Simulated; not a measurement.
**Single-point calculation, with input and output: SnO**

- system: SnO (P4/nmm, 4 atoms in the cell)
- method: independent-particle optics of r2SCAN bands, plane waves, PAW, no spin polarisation

The structure derives from an entry of the Crystallography Open Database. The geometry comes from this level: r2scan-rvv10. Figures and captions count atoms from 1; the log counts them from 0 in places.

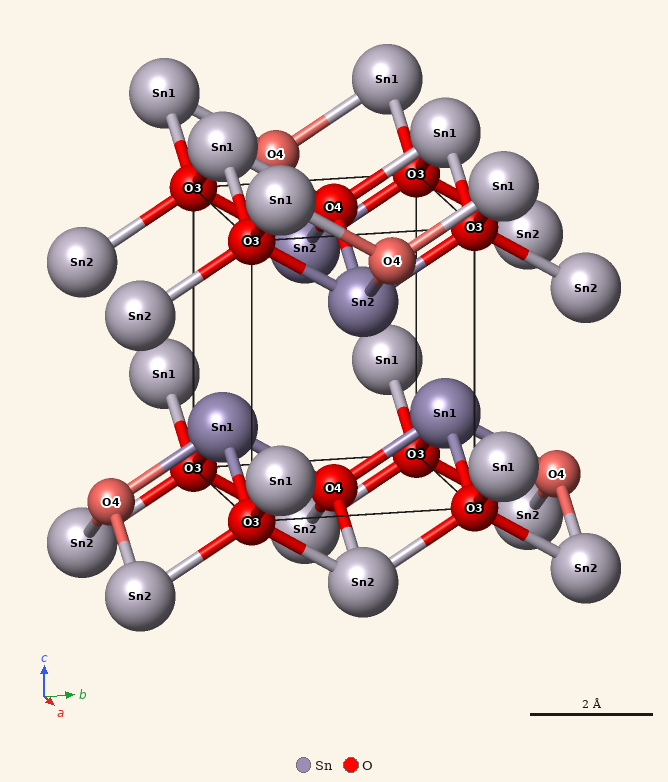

*The input geometry (ball-and-stick view of the cell of the calculation, seen slightly off an axis; neighbours outside the cell are drawn fainter; atoms are numbered from 1 in the order of the input). An atom can appear more than once, as a periodic image.*

Near neighbours in the periodic cell (some may lie outside the picture): Sn has 4 O at 2.22 Å; O has 4 Sn at 2.22 Å.

**Results in brief**

```json
{"quantity": "outcome", "value": "converged"}
{"quantity": "space group (tolerance 0.01 Å)", "value": "P4/nmm (129)"}
{"quantity": "electrons treated", "value": "40"}
{"quantity": "free energy", "value": "−13214.6797 eV"}
{"quantity": "Fermi energy", "value": "10.374 eV"}
{"quantity": "band gap", "value": "0.02 eV"}
{"quantity": "hardware", "value": "4 threads of Arm Neoverse V2, 24 GiB of memory available, shared host"}
{"quantity": "wall time", "value": "33 s (CPU time 2.2 min)"}
{"quantity": "peak memory", "value": "0.94 GiB"}
```

**Remarks**

Notes on the run: the optical spectrum is taken on partly filled bands.

**Input file**
```yaml
crystal:
  lattice:
    - [3.7926488508, 0.0, 0.0]
    - [0.0, 3.7926488508, 0.0]
    - [0.0, 0.0, 4.7582138634]
  atoms:
    - { symbol: Sn, position: [0.5, 0.0, 0.2410340823] }
    - { symbol: Sn, position: [0.0, 0.5, 0.7589659177] }
    - { symbol: O, position: [0.0, 0.0, 0.0] }
    - { symbol: O, position: [0.5, 0.5, 0.0] }
kpoints:
  mp_grid: { grid: [6, 6, 4] }
hamiltonian:
  xc: r2scan
scf:
  occupations: { method: fermi_dirac, width: 0.02 }
output:
  optics:
    e_range: [0, 12]
    de: 0.05
    sigma: 0.1
    bands: { spectra_wanted_up_to: 12 }
  write_density: true
  write_potential: true
  elf: true
  volumetric_format: npy
```

Launch command:
```bash
dft run input.yaml --threads 4 --pin off --max-ram 3686MiB --backend cpu --events-out ev --progress --plain --runs-dir out
```

**Output**
```
Engine: dft, aarch64-unknown-linux-gnu
Pseudopotentials: kind: paw
Pseudopotential: Sn, paw, valence charge 14, recommended cutoff 500 eV (meta_gga), Sn.paw
Pseudopotential: O, paw, valence charge 6, recommended cutoff 500 eV (meta_gga), O.paw
Functional definition: r2SCAN
  parameter k0 = 0.174
  parameter k1 = 0.065
  parameter a1 = 4.9479
  exchange = r2scan_x(k0 = k0, k1 = k1, a1 = a1)
  correlation = r2scan_c
Crystal: 4 atoms, lattice volume = 68.443 Å³
Basis set: ecut = 500 eV, 1713 PW (Γ), exchange–correlation on 120×120×144 points (64 copies of the dense FFT grid, shifted against one another)
Bands: 24, of which v1, the nominal top of the filled ones, is band 20 counted from 1 (19 counted from 0)
Symmetry: 16 space group operations
Space group: P4/nmm (ITA 129), of the structure as read, at distance tolerance 4.1e-5 Å
k-points: 30 of 144
Non-local potential: Sn, projectors of the file, l = 0: 2, l = 1: 2, l = 2: 2, l = 3: 2
Non-local potential: O, projectors of the file, l = 0: 2, l = 1: 2, l = 2: 1
PAW form: soft (Blöchl's): semilocal exchange-correlation on the pseudo side does not see the compensation charge
PAW frozen core: Sn, regenerated for the run's functional (the file was generated under x = pbe(κ = 0.804, μ = 0.2195149727645171), c = pbe(β = 0.06672455060314922))
PAW frozen core: O, regenerated for the run's functional (the file was generated under x = pbe(κ = 0.804, μ = 0.2195149727645171), c = pbe(β = 0.06672455060314922))
PAW one-centre angular grid: Sn, 590 points (default); XC on 249 of its mesh's 2787 points in the sphere
PAW one-centre angular grid: O, 302 points (default); XC on 160 Gauss nodes
Initial density: superposition of atomic densities (neutral atoms: chi_scale 0, normalization atom), corrected by the library's trained network
Initial wavefunctions: pseudopotential atomic-orbital guess
Functional: x = r2scan, c = r2scan; τ floored in thin density (d = 2e-4 eV/Å³)
SCF iter   1: F=—  HF=-13214.595620 eV  |F-HF|=—  |Δ(HF+E_count)|=         —  Δρ=8.05e-3  dr2=3.69e-2  dr2_τ=1.16e-1  ethr=1.77e-3  ⟨swp⟩=6.2  Hψ=3380  notcnv=0
preconditioner: auto → Resta (q_TF=auto, 2.495 Å⁻¹)  ε∞=3.2  [insulator: Δε(μ)=0.168 eV  Ē_g=19.174 eV  σ=0.020 eV  W_gap=0.66  n_scr=18 (ndim 8)  ℏωp=28.4 eV  f_vac=0.013  D(μ)=0.46/eV (n_scr^D=0)  ε∞_Penn≈3.2]
SCF iter   2: F=—  HF=-13214.678990 eV  |F-HF|=—  |Δ(HF+E_count)|=   8.34e-2  Δρ=4.92e-3  dr2=9.97e-3  dr2_τ=6.54e-4  ethr=9.23e-5  ⟨swp⟩=2.6  Hψ=1419  notcnv=0
SCF iter   3: F=—  HF=-13214.679562 eV  |F-HF|=—  |Δ(HF+E_count)|=   5.72e-4  Δρ=8.11e-4  dr2=3.25e-4  dr2_τ=6.00e-5  ethr=2.49e-5  ⟨swp⟩=3.0  Hψ=1420  notcnv=0
SCF iter   4: F=—  HF=-13214.679697 eV  |F-HF|=—  |Δ(HF+E_count)|=   1.35e-4  Δρ=1.88e-4  dr2=2.27e-5  dr2_τ=1.48e-6  ethr=8.11e-7  ⟨swp⟩=2.9  Hψ=1285  notcnv=0
SCF iter   5: F=—  HF=-13214.679711 eV  |F-HF|=—  |Δ(HF+E_count)|=   1.42e-5  Δρ=9.15e-5  dr2=6.07e-6  dr2_τ=4.11e-7  ethr=5.68e-8  ⟨swp⟩=2.9  Hψ=1349  notcnv=0
SCF iter   6: F=—  HF=-13214.679715 eV  |F-HF|=—  |Δ(HF+E_count)|=   3.33e-6  Δρ=2.13e-5  dr2=3.40e-7  dr2_τ=2.35e-8  ethr=1.52e-8  ⟨swp⟩=2.0  Hψ=1016  notcnv=0
SCF iter   7: F=—  HF=-13214.679715 eV  |F-HF|=—  |Δ(HF+E_count)|=   7.70e-8  Δρ=7.17e-6  dr2=3.23e-8  dr2_τ=2.65e-9  ethr=8.50e-10  ⟨swp⟩=3.0  Hψ=1322  notcnv=0
SCF iter   8: F=—  HF=-13214.679715 eV  |F-HF|=—  |Δ(HF+E_count)|=   1.46e-8  Δρ=1.61e-6  dr2=1.88e-9  dr2_τ=6.14e-11  ethr=8.08e-11  ⟨swp⟩=2.3  Hψ=1059  notcnv=0
SCF iter   9: F=—  HF=-13214.679715 eV  |F-HF|=—  |Δ(HF+E_count)|=   1.06e-9  Δρ=3.87e-7  dr2=1.12e-10  dr2_τ=7.49e-12  ethr=4.70e-12  ⟨swp⟩=2.0  Hψ=960  notcnv=0
SCF iter  10: F=-13214.679715 eV  HF=-13214.679715 eV  |F-HF|=3.64e-12  |Δ(HF+E_count)|=  3.64e-12  Δρ=9.44e-8  dr2=4.22e-12  dr2_τ=5.57e-13  ethr=1.00e-12  ⟨swp⟩=3.1  Hψ=1941  notcnv=0
SCF 1 converged in 10 iterations: F = -13214.679715 eV  dr2 = 4.22e-12
  greatest PAW one-centre occupation: 0.994 electrons in one spin orbital (limit 2), on the Sn atom at site 1 (counted from 0), in its partial waves of l = 2
```

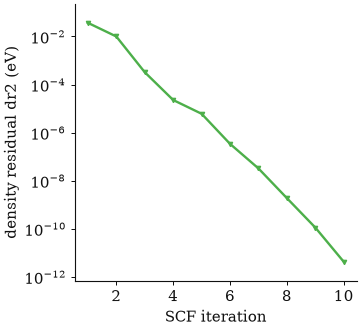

*Convergence of the self-consistent field: density residual dr2 against the SCF iteration.*

The residual falls at every step.

```
NSCF: frozen V_eff on 30 k-points
Optics k sum: 0 of 30 k-points
Optics k sum: 2 of 30 k-points
Optics k sum: 3 of 30 k-points
Optics k sum: 5 of 30 k-points
Optics k sum: 6 of 30 k-points
Optics k sum: 8 of 30 k-points
Optics k sum: 9 of 30 k-points
Optics k sum: 11 of 30 k-points
Optics k sum: 12 of 30 k-points
Optics k sum: 14 of 30 k-points
Optics k sum: 15 of 30 k-points
Optics k sum: 17 of 30 k-points
Optics k sum: 18 of 30 k-points
Optics k sum: 20 of 30 k-points
Optics k sum: 21 of 30 k-points
Optics k sum: 23 of 30 k-points
Optics k sum: 24 of 30 k-points
Optics k sum: 26 of 30 k-points
Optics k sum: 27 of 30 k-points
Optics k sum: 29 of 30 k-points
Optics k sum: 30 of 30 k-points
Optics k sum: 0 of 30 k-points
Optics k sum: 2 of 30 k-points
Optics k sum: 3 of 30 k-points
Optics k sum: 5 of 30 k-points
Optics k sum: 6 of 30 k-points
Optics k sum: 8 of 30 k-points
Optics k sum: 9 of 30 k-points
Optics k sum: 11 of 30 k-points
Optics k sum: 12 of 30 k-points
Optics k sum: 14 of 30 k-points
Optics k sum: 15 of 30 k-points
Optics k sum: 17 of 30 k-points
Optics k sum: 18 of 30 k-points
Optics k sum: 20 of 30 k-points
Optics k sum: 21 of 30 k-points
Optics k sum: 23 of 30 k-points
Optics k sum: 24 of 30 k-points
Optics k sum: 26 of 30 k-points
Optics k sum: 27 of 30 k-points
Optics k sum: 29 of 30 k-points
Optics k sum: 30 of 30 k-points
Optics k sum: 0 of 30 k-points
Optics k sum: 2 of 30 k-points
Optics k sum: 3 of 30 k-points
Optics k sum: 5 of 30 k-points
Optics k sum: 6 of 30 k-points
Optics k sum: 8 of 30 k-points
Optics k sum: 9 of 30 k-points
Optics k sum: 11 of 30 k-points
Optics k sum: 12 of 30 k-points
Optics k sum: 14 of 30 k-points
Optics k sum: 15 of 30 k-points
Optics k sum: 17 of 30 k-points
Optics k sum: 18 of 30 k-points
Optics k sum: 20 of 30 k-points
Optics k sum: 21 of 30 k-points
Optics k sum: 23 of 30 k-points
Optics k sum: 24 of 30 k-points
Optics k sum: 26 of 30 k-points
Optics k sum: 27 of 30 k-points
Optics k sum: 29 of 30 k-points
Optics k sum: 30 of 30 k-points
Optics k sum: 0 of 30 k-points
Optics k sum: 2 of 30 k-points
Optics k sum: 3 of 30 k-points
Optics k sum: 5 of 30 k-points
Optics k sum: 6 of 30 k-points
Optics k sum: 8 of 30 k-points
Optics k sum: 9 of 30 k-points
Optics k sum: 11 of 30 k-points
Optics k sum: 12 of 30 k-points
Optics k sum: 14 of 30 k-points
Optics k sum: 15 of 30 k-points
Optics k sum: 17 of 30 k-points
Optics k sum: 18 of 30 k-points
Optics k sum: 20 of 30 k-points
Optics k sum: 21 of 30 k-points
Optics k sum: 23 of 30 k-points
Optics k sum: 24 of 30 k-points
Optics k sum: 26 of 30 k-points
Optics k sum: 27 of 30 k-points
Optics k sum: 29 of 30 k-points
Optics k sum: 30 of 30 k-points
WARN: output.optics: on 6 of the rows wanted, those up to 12.000 eV, the energy-loss function is not bounded in the bands left out, and is left empty along some axis. In full: what the bands over the 43 summed would add to eps1, eps2 and the energy-loss function is held between a lower and an upper bound (10 Lanczos steps). eps1, eps2 and their loss function (loss_summed_bands) are given on every row as the summed bands alone make them. Along an axis, on a row where the two bounds hold the loss function to about 1 % of the greater of itself and 0.5 % of |1/eps|, its cell (loss_completed) is given, with the completed eps1 and eps2 that it is formed of (a cell that is left empty reads nan in the table and null in the record). The two bounds hold it so along every axis on 234 of the 240 rows up to 12.000 eV; on the other 6, the lowest at 0.050 eV, those cells are left empty along some axis; the steps ended with no row wanted left that a further step could bound, as where the summed bands' own error is too great, or, of a sum inside the cells of its k-points, where these part, or are assumed to part, too far in what the bands left out add (a denser output.optics.nscf_kmesh narrows that). The run works to bound the rows up to 12.000 eV and no higher ones: a peak of the loss function over that energy may be left empty with no warning. To have the run work for it, set output.optics.bands.spectra_wanted_up_to to a higher energy. perfect_screening_sum, loss_f_sum_n_eff and, beside carriers, perfect_screening_limit are those of loss_summed_bands: over the bounded function the two sums would run over rows that are not all bounded, and lack what the bands left out lay past the top of the energy grid. Bounded is said of the bands left out alone, which are those that the basis at basis.ecutwfc holds: it says nothing of that cutoff, of the k-point mesh, of what the sum inside its cells errs by (eps2_relative_error), of the factors of all_electron_strengths, nor of how far the SCF is converged. The bands left out are taken at the k-points, and what their mean over the points' cells stands off that by is in neither bound: the run's estimate of it, which the test of a row counts in, is 0.09 % of |eps| at the most among the values given; where the mean stood off by over 0.5 % the points' spread read 0.1 to 3 times that
SCF converged after 10 iterations
Free energy (F): -13214.679715 eV
Harris-Foulkes:  -13214.679715 eV  (|F-HF|=3.64e-12)
Internal energy: -13214.679206 eV  (E = F + TS)
E sigma→0 (E₀):  -13214.679460 eV
Entropy (-TS):   -0.000509 eV (-0.127 meV/atom)
Fermi energy:    10.374358 eV
--- Per-component energies (eV) ---
  E_band       = -201.214223
  E_kinetic    = 726.997568
  E_local      = -2599.763316  (includes V_loc(G=0)·N_el)
  E_nonlocal   = 30.153862
  E_hartree    = 1419.090069
  E_xc         = -896.812454
  E_vxc        = -420.310136  (∫ρ·V_xc dr)
  E_paw        = -8639.568686  (= ΣΔE_a)
  E_vpaw       = -802.806296  (= ΣTr[D̂ρ^β])
  E_aug_tail   = 0.002067  (compensation charges beyond the density's cutoff)
  E_vtau       = 26.331964  (kinetic-family band-sum trace: ∫τ·v_τ [+ j·A + Jᵃ·Aᵃ] dr)
  E_ewald      = -3256.185074
  E_core_change = 1.406758  (= ΣΔE_core)
  E_smearing   = -0.000509  (= −TS)
  E_closure    = 0.000000  (closes the sum)
  Σ components = -13214.679715   (vs F -13214.679715, Δ=0.00e0)
--- Band table (eV; the first three rows and the last of 30) ---
  k-point 0: bands = ["-12.7396", "-12.1686", "-12.1637", "-12.1637", "-12.1272", "-12.1014", "-12.0715", "-12.0654", "-12.0232", "-12.0232", "-11.3339", "-8.5754", "2.3276", "3.1592", "3.5237", "3.5237", "6.3882", "6.7018", "6.7018", "10.3748", "12.8804", "15.1025", "15.1025", "15.1714"]
  k-point 1: bands = ["-12.7294", "-12.1791", "-12.1474", "-12.1474", "-12.1189", "-12.1043", "-12.0737", "-12.0708", "-12.0416", "-12.0416", "-11.3107", "-8.5757", "1.1317", "3.5876", "3.5876", "5.0469", "6.3518", "6.6945", "6.6945", "9.7258", "12.3400", "13.9548", "13.9548", "14.8784"]
  k-point 2: bands = ["-12.7188", "-12.1901", "-12.1212", "-12.1212", "-12.1063", "-12.1045", "-12.0882", "-12.0708", "-12.0698", "-12.0698", "-11.2874", "-8.5760", "0.5822", "3.6538", "3.6538", "6.3161", "6.6858", "6.6858", "7.4078", "7.7505", "12.3797", "13.3291", "13.3291", "14.0916"]
  k-point 29: bands = ["-12.6413", "-12.6413", "-12.1349", "-12.1349", "-12.1024", "-12.1024", "-12.0681", "-12.0681", "-12.0208", "-12.0208", "-9.4674", "-9.4674", "0.8993", "0.8993", "4.2296", "4.2296", "7.3179", "7.3179", "7.3800", "7.3800", "12.7351", "12.7351", "14.8972", "14.8972"]
```

**File rho_z.tsv**
```
# z_ang	rho[e/angstrom^3]
# format = dft-planar-average/11
# lattice	3.792648851	0.000000000	0.000000000
# lattice	0.000000000	3.792648851	0.000000000
# lattice	0.000000000	0.000000000	4.758213863
# sites	4
# site	50	1.896324425	0.000000000	1.146891712
# site	50	0.000000000	1.896324425	3.611322151
# site	8	0.000000000	0.000000000	0.000000000
# site	8	1.896324425	1.896324425	0.000000000
0.000000	1.041725e0
0.132173	9.913531e-1
0.264345	8.590656e-1
0.396518	7.025145e-1
0.528690	5.981179e-1
0.660863	5.940703e-1
0.793036	6.817143e-1
0.925208	8.105449e-1
1.057381	9.083913e-1
1.189553	9.120171e-1
1.321726	8.073317e-1
1.453899	6.348840e-1
1.586071	4.566765e-1
1.718244	3.159116e-1
1.850417	2.237561e-1
1.982589	1.704905e-1
2.114762	1.419967e-1
2.246934	1.280629e-1
2.379107	1.238729e-1
2.511280	1.280629e-1
2.643452	1.419967e-1
2.775625	1.704905e-1
2.907797	2.237561e-1
3.039970	3.159116e-1
3.172143	4.566765e-1
3.304315	6.348840e-1
3.436488	8.073317e-1
3.568660	9.120171e-1
3.700833	9.083913e-1
3.833006	8.105449e-1
3.965178	6.817143e-1
4.097351	5.940703e-1
4.229523	5.981179e-1
4.361696	7.025145e-1
4.493869	8.590656e-1
4.626041	9.913531e-1
```
